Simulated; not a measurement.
Run report: TiF$_{3}$ (charge +1), single-point calculation

- system: TiF$_{3}$, charge +1, multiplicity 3
- method: UKS PBE0-D4/def2-TZVP

The geometry comes from this level: PBE-D4/def2-TZVP.

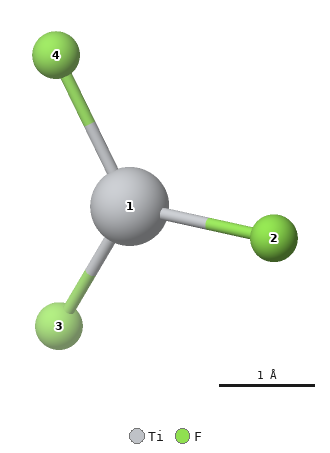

*The structure as given in the input (ball-and-stick view, seen at a tilt; atoms are numbered from 1 in the order of the input). Sticks mark near contacts.*

### The input
```yaml
crystal:
  periodic: [false, false, false]
  atoms:
    - {symbol: Ti, position_ang: [0.000035, 0.000004, 0.000830]}
    - {symbol: F, position_ang: [1.777938, -0.025503, 0.011835]}
    - {symbol: F, position_ang: [-0.866833, 1.552400, -0.016235]}
    - {symbol: F, position_ang: [-0.911140, -1.526901, 0.003570]}
basis:
  gaussian: {orbitals: def2-TZVP}
total_charge: 1
magnetization: {spin_polarized: true, initial_magnetization: 2}
hamiltonian: {xc: pbe0, dispersion: d4}
scf: {omitted_lower_state_checks: [starts]}
output: {orbitals: {seedname: orbitals}}
```

Command:
```bash
dft run in.yaml --threads 4 --pin off --events-out ev --progress --plain --max-ram 3916MiB
```

### Output
```
Functional definition: PBE0
  name "PBE0"
  cite "Adamo & Barone, J. Chem. Phys. 110, 6158 (1999) doi:10.1063/1.478522"
  cite "Perdew, Burke & Ernzerhof, Phys. Rev. Lett. 77, 3865 (1996) doi:10.1103/PhysRevLett.77.3865"
  parent pbe
  parameter a = 0.25
  parameter kappa = 0.804
  parameter beta = 0.06672455060314922
  exchange = (1 - a)*pbe_x(kappa = kappa, mu = beta*pi^2/3) + a*exact_x
  correlation = pbe_c(beta = beta)
these checks for a lower state are left out or cut short: starts
934 factors; their error is unknown
mean field evaluation 1: about -31237.6575 eV, gradient 5.9e1 eV
mean field evaluation 2: about -31178.3435 eV, gradient 1.6e2 eV
mean field evaluation 4: about -31246.0560 eV, gradient 1.8e1 eV
mean field evaluation 8: about -31247.1757 eV, gradient 7.4e-1 eV
mean field evaluation 16: about -31247.3401 eV, gradient 8.3e-3 eV
mean field evaluation 32: about -31247.5398 eV, gradient 4.3e-4 eV
mean field -31247.53975547 eV, -1148.3259056705 hartree, gradient 4.0e-6 eV, S^2 2.016692; 0 other end points of the search recorded, 0 dependent functions left out
reference -31247.53978068 eV, -1148.3259065966 hartree; 25, 23 occupied and 113, 115 virtual orbitals, 934 factors
Total energy: -31247.57958607 eV, -1148.3273694179 hartree
Checks for a lower state left out: starts
```

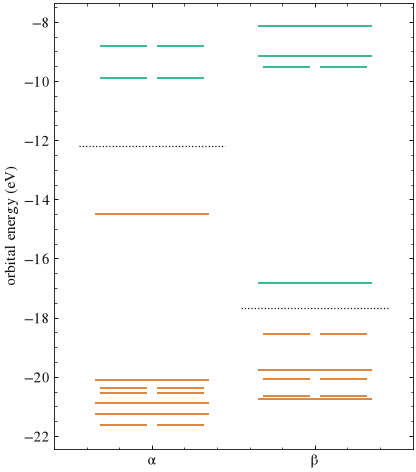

*Orbital energies near the frontier for α and β spins; the dotted line parts filled from empty levels, and levels within 0.02 eV of each other stand side by side.*

α: highest filled −14.49 eV, lowest empty −9.88 eV, 4.61 eV apart; β: highest filled −18.56 eV, lowest empty −16.82 eV, 1.74 eV apart.

### Summary

| quantity | value |
| --- | --- |
| outcome | converged |
| total energy | −31247.5796 eV |
| mean-field energy | −31247.5398 eV |
| dispersion energy | −0.0398 eV |
| ⟨S²⟩ | 2.017 |
| SCF solution under orbital rotations | stable |
| HOMO (either spin) | −14.49 eV |
| LUMO (either spin) | −16.82 eV |
| hardware | 4 threads of Arm Neoverse V1, 23 GiB of memory available, shared host |
| wall time | 8.5 s (CPU time 32 s) |
| peak memory | 0.49 GiB |
